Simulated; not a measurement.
# Formation energy and levels of the substitutional impurity Cs_Al in AlN (F-43m)

Aim: at which Fermi levels does Cs_Al in AlN (F-43m) change its charge? The model is a cell of 54 host atoms with 1 Al taken out and 1 Cs put in.

Main program and level: unnamed code; place-levels on r2SCAN runs: charge-transition levels and formation energies with image-charge correction and potential alignment at the atomic sites; PAW set soft_1.

## 1. The structure

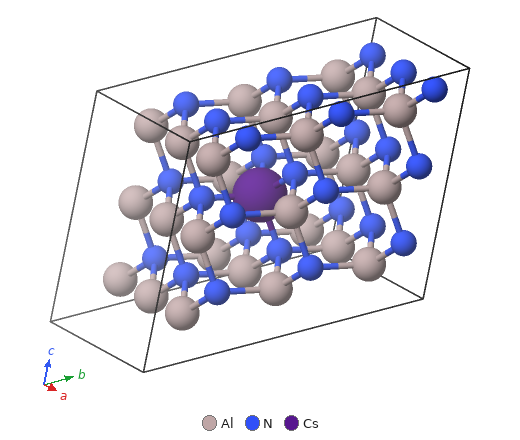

The cell as given, slightly off an axis (aluminium light grey, nitrogen blue, caesium purple).

The cell holds 54 atoms: 26 Al, 27 N and 1 Cs. Its edges and angles: a = 9.269 Å, b = 9.269 Å, c = 9.269 Å, α = 60.0°, β = 60.0°, γ = 60.0°. It derives from AlN (space group F-43m). Nearest the centre at fractional (0.333, 0.667, 0.667): Cs35 at 0.00 Å, N34 at 1.89 Å, N30 at 1.89 Å, N18 at 1.89 Å, N36 at 1.89 Å, Al23 at 3.09 Å, Al31 at 3.09 Å, Al5 at 3.09 Å.

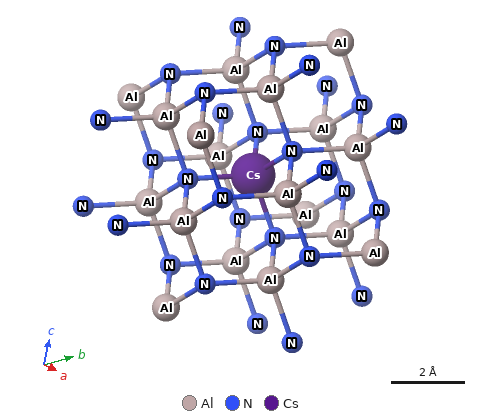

The atoms within 5 Å of the centre.

As a file:

```xyz
54
Lattice="0.0000 6.5542 6.5542 6.5542 0.0000 6.5542 6.5542 6.5542 0.0000" Properties=species:S:1:pos:R:3 pbc="T T T"
Al    0.0000    0.0000    0.0000
N     1.0924    1.0924    1.0924
Al    2.1847    2.1847    0.0000
N     3.2771    3.2771    1.0924
Al    4.3695    4.3695    0.0000
N     5.4618    5.4618    1.0924
Al    2.1847    0.0000    2.1847
N     3.2771    1.0924    3.2771
Al    4.3695    2.1847    2.1847
N     5.4618    3.2771    3.2771
Al    6.5542    4.3695    2.1847
N     7.6466    5.4618    3.2771
Al    4.3695    0.0000    4.3695
N     5.4618    1.0924    5.4618
Al    6.5542    2.1847    4.3695
N     7.6466    3.2771    5.4618
Al    8.7389    4.3695    4.3695
N     9.8313    5.4618    5.4618
Al    0.0000    2.1847    2.1847
N     1.0924    3.2771    3.2771
Al    2.1847    4.3695    2.1847
N     3.2771    5.4618    3.2771
Al    4.3695    6.5542    2.1847
N     5.4618    7.6466    3.2771
Al    2.1847    2.1847    4.3695
N     3.2771    3.2771    5.4618
Al    4.3695    4.3695    4.3695
N     5.4618    5.4618    5.4618
Al    6.5542    6.5542    4.3695
N     7.6466    7.6466    5.4618
Al    4.3695    2.1847    6.5542
N     5.4618    3.2771    7.6466
Al    6.5542    4.3695    6.5542
N     7.6466    5.4618    7.6466
Cs    8.7389    6.5542    6.5542
N     9.8313    7.6466    7.6466
Al    0.0000    4.3695    4.3695
N     1.0924    5.4618    5.4618
Al    2.1847    6.5542    4.3695
N     3.2771    7.6466    5.4618
Al    4.3695    8.7389    4.3695
N     5.4618    9.8313    5.4618
Al    2.1847    4.3695    6.5542
N     3.2771    5.4618    7.6466
Al    4.3695    6.5542    6.5542
N     5.4618    7.6466    7.6466
Al    6.5542    8.7389    6.5542
N     7.6466    9.8313    7.6466
Al    4.3695    4.3695    8.7389
N     5.4618    5.4618    9.8313
Al    6.5542    6.5542    8.7389
N     7.6466    7.6466    9.8313
Al    8.7389    8.7389    8.7389
N     9.8313    9.8313    9.8313
```

The host's dielectric constants go in as inputs: 4.64 for the electrons alone, 8.51 with the ions, computed on the host (DFPT, PBEsol, on the r2SCAN cell), and a cell off the functional's own equilibrium shifts the ionic part.

The cell's shortest repeat is 9.3 Å.

## 2. The runs of each charge state

A transition level is the Fermi level at which two charge states cost the same, so each charge needs its own total energy, at its own relaxed structure.

Random displacements of about 0.05 Å break the site symmetry at the start, so that the relaxation can reach a distorted minimum if there is one. Forces are taken at one point at (¼, ¼, ¼). The cell holds 2 electrons more than the neutral one, with a uniform background that keeps it neutral on the whole.

The sampling was tested on the host first: at the k-points planned (1x1x1 shifted 0.25 0.25 0.25) its energy lies 0.045 eV an atom from the dense-mesh value, so the final energies take a denser sampling.

One of the inputs; charge, spin and start change from state to state.

Input file qm2.relax/input.yaml:

```yaml
crystal:
  lattice:
    - [0.0, 6.55418986, 6.55418986]
    - [6.55418986, 0.0, 6.55418986]
    - [6.55418986, 6.55418986, 0.0]
  atoms:
    - { symbol: Al, position: [0.0, 0.0, 0.0] }
    - { symbol: "N", position: [0.08333333, 0.08333333, 0.08333333] }
    - { symbol: Al, position: [0.0, 0.0, 0.33333333] }
    - { symbol: "N", position: [0.08333333, 0.08333333, 0.41666667] }
    - { symbol: Al, position: [0.0, 0.0, 0.66666667] }
    - { symbol: "N", position: [0.08333333, 0.08333333, 0.75] }
    - { symbol: Al, position: [0.0, 0.33333333, 0.0] }
    - { symbol: "N", position: [0.08333333, 0.41666667, 0.08333333] }
    - { symbol: Al, position: [0.0, 0.33333333, 0.33333333] }
    - { symbol: "N", position: [0.08333333, 0.41666667, 0.41666667] }
    - { symbol: Al, position: [0.0, 0.33333333, 0.66666667] }
    - { symbol: "N", position: [0.08333333, 0.41666667, 0.75] }
    - { symbol: Al, position: [0.0, 0.66666667, 0.0] }
    - { symbol: "N", position: [0.08333333, 0.75, 0.08333333] }
    - { symbol: Al, position: [0.0, 0.66666667, 0.33333333] }
    - { symbol: "N", position: [0.08333333, 0.75, 0.41666667] }
    - { symbol: Al, position: [0.0, 0.66666667, 0.66666667] }
    - { symbol: "N", position: [0.08333333, 0.75, 0.75] }
    - { symbol: Al, position: [0.33333333, 0.0, 0.0] }
    - { symbol: "N", position: [0.41666667, 0.08333333, 0.08333333] }
    - { symbol: Al, position: [0.33333333, 0.0, 0.33333333] }
    - { symbol: "N", position: [0.41666667, 0.08333333, 0.41666667] }
    - { symbol: Al, position: [0.33333333, 0.0, 0.66666667] }
    - { symbol: "N", position: [0.41666667, 0.08333333, 0.75] }
    - { symbol: Al, position: [0.33333333, 0.33333333, 0.0] }
    - { symbol: "N", position: [0.41666667, 0.41666667, 0.08333333] }
    - { symbol: Al, position: [0.33333333, 0.33333333, 0.33333333] }
    - { symbol: "N", position: [0.41666667, 0.41666667, 0.41666667] }
    - { symbol: Al, position: [0.33333333, 0.33333333, 0.66666667] }
    - { symbol: "N", position: [0.41666667, 0.41666667, 0.75] }
    - { symbol: Al, position: [0.33333333, 0.66666667, 0.0] }
    - { symbol: "N", position: [0.41666667, 0.75, 0.08333333] }
    - { symbol: Al, position: [0.33333333, 0.66666667, 0.33333333] }
    - { symbol: "N", position: [0.41666667, 0.75, 0.41666667] }
    - { symbol: Cs, position: [0.33333333, 0.66666667, 0.66666667] }
    - { symbol: "N", position: [0.41666667, 0.75, 0.75] }
    - { symbol: Al, position: [0.66666667, 0.0, 0.0] }
    - { symbol: "N", position: [0.75, 0.08333333, 0.08333333] }
    - { symbol: Al, position: [0.66666667, 0.0, 0.33333333] }
    - { symbol: "N", position: [0.75, 0.08333333, 0.41666667] }
    - { symbol: Al, position: [0.66666667, 0.0, 0.66666667] }
    - { symbol: "N", position: [0.75, 0.08333333, 0.75] }
    - { symbol: Al, position: [0.66666667, 0.33333333, 0.0] }
    - { symbol: "N", position: [0.75, 0.41666667, 0.08333333] }
    - { symbol: Al, position: [0.66666667, 0.33333333, 0.33333333] }
    - { symbol: "N", position: [0.75, 0.41666667, 0.41666667] }
    - { symbol: Al, position: [0.66666667, 0.33333333, 0.66666667] }
    - { symbol: "N", position: [0.75, 0.41666667, 0.75] }
    - { symbol: Al, position: [0.66666667, 0.66666667, 0.0] }
    - { symbol: "N", position: [0.75, 0.75, 0.08333333] }
    - { symbol: Al, position: [0.66666667, 0.66666667, 0.33333333] }
    - { symbol: "N", position: [0.75, 0.75, 0.41666667] }
    - { symbol: Al, position: [0.66666667, 0.66666667, 0.66666667] }
    - { symbol: "N", position: [0.75, 0.75, 0.75] }
  host:
    repeats: [3, 3, 3]
    atoms:
      - { symbol: Al, position: [0.0, 0.0, 0.0] }
      - { symbol: "N", position: [0.25, 0.25, 0.25] }
total_charge: -2
basis:
  ecutwfc: 500
  xc_grid: 2
hamiltonian:
  xc: r2scan
  pseudopotentials: { kind: paw, paw: { folder: soft_1 } }
kpoints:
  mp_grid: { grid: [1, 1, 1], shift: [0.25, 0.25, 0.25] }
scf:
  occupations: { method: fixed }
  max_iter: 60
output:
  forces: true
  charged_corrections:
    epsilon: 4.64
    static_epsilon: 8.51
    defect_position: [0.333333, 0.666667, 0.666667]
relax:
  f_tol: 0.02
  max_steps: 80
  random_displacement: { amplitude: 0.05, seed: 3267 }
checkpoint:
  write: "../qm2.relax.run"
  compress: false
  write_wavefunctions: true
  write_every: 100000
```

Started as:

```
$ dft run input.yaml --threads 4 --pin off --max-ram 7536MiB --backend cpu --events-out ev --progress --plain --runs-dir out
```

Defect states can disperse in a cell of this size, so the energy is taken again at a 2×2×2 shifted mesh, on the relaxed structure.

The run of this state that the levels use, under r2SCAN:

Input file qm2.point/input.yaml:

```yaml
crystal:
  checkpoint: "../qm2.relax.run"
  host: checkpoint
total_charge: -2
basis:
  ecutwfc: 500
  xc_grid: 2
hamiltonian:
  xc: r2scan
  pseudopotentials: { kind: paw, paw: { folder: soft_1 } }
kpoints:
  mp_grid: { grid: [2, 2, 2], shift: [0.5, 0.5, 0.5] }
scf:
  occupations: { method: fermi_dirac, width: 0.01 }
  max_iter: 60
output:
  forces: true
  eigenvalues: true
  charged_corrections:
    epsilon: 4.64
    static_epsilon: 8.51
    defect_position: [0.333333, 0.666667, 0.666667]
  eigenstates: { localisation: true }
  populations: true
checkpoint:
  read: "../qm2.relax.run"
  write: "../qm2.point.run"
  compress: false
  write_wavefunctions: false
  write_every: 100000
```

Relaxations under r2SCAN at one point at (¼, ¼, ¼); times on 4 threads of Arm Neoverse V1, shared host:

```
charge  moment (μB)  occupations    outcome  steps  largest displacement against the far atoms (Å)     time
    −2            0        fixed  converged      9                                            0.50     78 s
    −1            1        fixed  converged     12                                            0.67  4.2 min
     0            0        fixed  converged     12                                            0.59  1.8 min
     0            2        fixed  converged      8                                            0.53  3.2 min
    +1            1        fixed  converged     17                                            0.52  5.8 min
    +1            3        fixed  converged      8                                            0.50  2.8 min
```

Single points under r2SCAN at a 2×2×2 shifted mesh; times on 4 threads of Arm Neoverse V1, shared host:

```
charge  moment (μB)  occupations    outcome     time
    −2            0  fermi-dirac  converged     49 s
    −1            1  fermi-dirac  converged  2.1 min
     0            0  fermi-dirac  converged     53 s
     0            2  fermi-dirac  converged  2.5 min
    +1            1  fermi-dirac  converged   16 min
    +1            3  fermi-dirac  converged  2.1 min
```

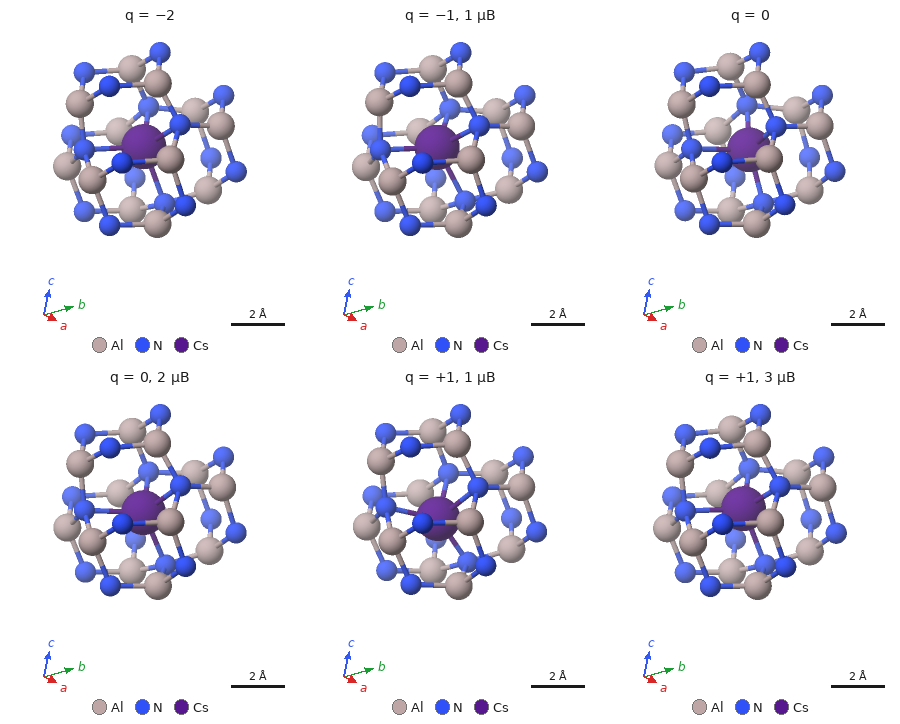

The structures near the centre after relaxation with r2SCAN, by charge.

Distances (Å) from Cs35 to the nearest atoms after relaxation with r2SCAN:

```
charge  moment (μB)      1.      2.      3.      4.       5.       6.
    −2            0  N 2.38  N 2.38  N 2.38  N 2.41  Al 3.10  Al 3.10
    −1            1  N 2.28  N 2.38  N 2.39  N 2.44  Al 2.93  Al 2.99
     0            0  N 2.13  N 2.13  N 2.50  N 2.52  Al 2.84  Al 2.84
     0            2  N 2.33  N 2.33  N 2.37  N 2.44  Al 2.97  Al 2.97
    +1            1  N 2.15  N 2.15  N 2.49  N 2.51  Al 2.85  Al 2.85
    +1            3  N 2.36  N 2.36  N 2.36  N 2.43  Al 3.10  Al 3.10
```

[end of part 1 of 2]

[Logs are printed without paths, hosts, clocks, repeated set-up lines and the standing remarks that a program may print on its own settings, such as how far it seeks lower states.]

[Hosts, paths, dates, database ids (printed as entryN), source tags and the programs' standing remarks are cut or masked in the printed files.]

[Where a table of states has a column of steps, it counts the stored structures, which are thinned; the runs took as many ionic steps or more.]

[A defect's name tells the site on which it was built; relaxed atoms can leave that site.]

[For some hosts the program warned that the k-mesh of the response run may be too coarse for force constants and the static dielectric constant; such warnings are not shown here.]
